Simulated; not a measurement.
# Ir (Fm-3m, 1 atom in the cell): vibrational entropy S against temperature, fitted and tested on a withheld row

The database entry behind the starting cell differs from later determinations by our own check (0.1 to 0.3 % short, probably kX units), so it need not match the best structure at ambient conditions.

System: Ir (Fm-3m, 1 atom in the cell), 1 Ir in the cell. Cell as run: a = 2.708, b = 2.708, c = 2.708 Å, angles 60.0, 60.0, 60.0°, 1 atoms. From the study “Ir (Fm-3m, 1 atom in the cell): phonons and vibrational spectra”.

Method: DFT PBEsol, scalar-relativistic, plane waves, PAW. Settings shared by all rows: cutoff 420 eV, 24×24×24 k-mesh, 4×4×4 q-mesh, Methfessel-Paxton occupations, smearing width 0.2 eV. Spin-orbit coupling is left out, which can matter for the heavy elements here. These are harmonic frequencies at zero temperature: anharmonic shifts, linewidths and thermal expansion are left out.

Harmonic thermodynamic functions per atom, from the density of states. Interpolated from a 4×4×4 q mesh.

Computed values, one withheld:

| temperature (K) | vibrational entropy S (J/mol-atom/K) |
| --- | --- |
| 0 | 0.00 |
| 50 | 2.68 |
| 100 | 11.34 |
| 200 | 25.50 |
| 300 | 34.97 |
| 400 | 41.91 |
| 500 | 47.37 |
| 600 | 51.86 |
| 700 | 55.66 |
| 800 | 58.97 |
| 900 | 61.89 |
| 1000 | ? |

Choose a law, fit it, and give the withheld vibrational entropy S (temperature = 1000 K).

**Law.** At high temperature the harmonic entropy is S = 3R [ln(T/θ₀) + 1] + b/T², with kθ₀ the geometric mean of ħω, so S − 3R ln T is a straight line in 1/T² (3R = 24.943 J/(mol K), T in K). Only rows from 300 K up are used. In symbols, S − 3R ln T = c0 + c1 (10⁴/T²), with vibrational entropy S in J/mol-atom/K.

**Fit.** Least squares on 7 rows: the means are 0.0413953 for 10⁴/T² and -107.64 for S − 3R ln T; the sums about the means are Sxx = 0.00744136 and Sxy = 0.0362943. So c1 = Sxy/Sxx = 4.8774 and c0 = -107.64 − c1 × 0.0413953 = -107.842.

| temperature (K) | 10⁴/T² | S − 3R ln T | computed | fit | computed − fit |
| --- | --- | --- | --- | --- | --- |
| 300 | 0.11111 | -107.3017 | 34.97 | 34.972 | -0.002 |
| 400 | 0.0625 | -107.5375 | 41.91 | 41.910 | 0.000 |
| 500 | 0.04 | -107.6435 | 47.37 | 47.367 | 0.003 |
| 600 | 0.027778 | -107.7012 | 51.86 | 51.855 | 0.005 |
| 700 | 0.020408 | -107.7462 | 55.66 | 55.664 | -0.004 |
| 800 | 0.015625 | -107.7669 | 58.97 | 58.971 | -0.001 |
| 900 | 0.012346 | -107.7849 | 61.89 | 61.893 | -0.003 |

The intercept is 3R (1 − ln θ₀), so θ₀ = exp(1 − c0/3R) = 205 K, or 143 cm⁻¹.

**Prediction.** At temperature = 1000 K, 10⁴/T² = 0.01, the fit gives S − 3R ln T = -107.7932, so the law predicts 64.510 J/mol-atom/K. The computed value is 64.51 J/mol-atom/K, within one unit of its last digit of the prediction. The row lies beyond the fitted rows, so this is an extrapolation.

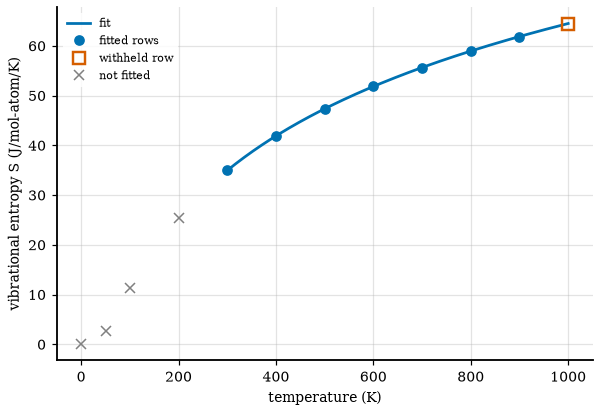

The rows, the fitted law and the withheld row.

Cost of the run (DFPT phonons, PBEsol, Ir, 1 atom, k-mesh 24×24×24, cutoff 420 eV, q-mesh 4×4×4): 4.3 min of wall time on 4 threads of Arm Neoverse V2, shared host.

[Hosts, paths, dates, database ids (printed as entryN), source tags and the programs' standing remarks are cut or masked in the printed files.]
